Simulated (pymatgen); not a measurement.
# FeO₂: X-ray and neutron lines compared

FeO₂ (space group I4/m, No. 87); a = 10.191 Å and c = 2.965 Å (computed by DFT). The two patterns below are simulations from the same structure, for Ag Kα radiation (0.5609 Å) and neutrons of 1.225 Å (without magnetic scattering). The axis Q = 4π sin θ/λ doesn’t depend on the wavelength, so lines of the same planes stand at the same place.

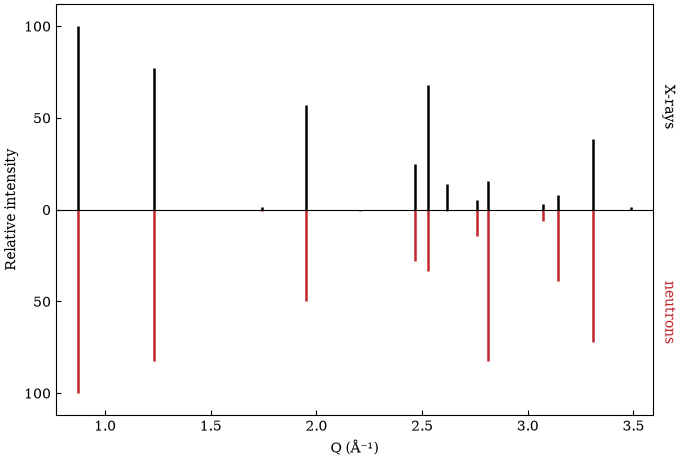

(110), at d = 7.206 Å, is the strongest line with both in the range shown. (301) goes from 16 % with X-rays to 82 % with neutrons. (211) goes from 68 % with X-rays to 33 % with neutrons. X-rays scatter from electrons, so Fe with 26 of them outweighs O with 8, and the atoms' scattering falls off towards high Q. Neutrons scatter from nuclei, without such a fall-off, and with scattering lengths that have nothing to do with the number of electrons: 9.4 fm for Fe and 5.8 fm for O. Both patterns are scaled to their strongest line in the range shown; lines under about 0.5 % are missing. Whether FeO₂ takes this structure at room conditions isn't tested here.

Run times and hardware (pymatgen, FeO2), all on 1 thread of Arm Neoverse V1, shared host:

| run | wall time |
| --- | --- |
| X-ray powder pattern | 1.4 s |
| neutron powder pattern | 1.5 s |
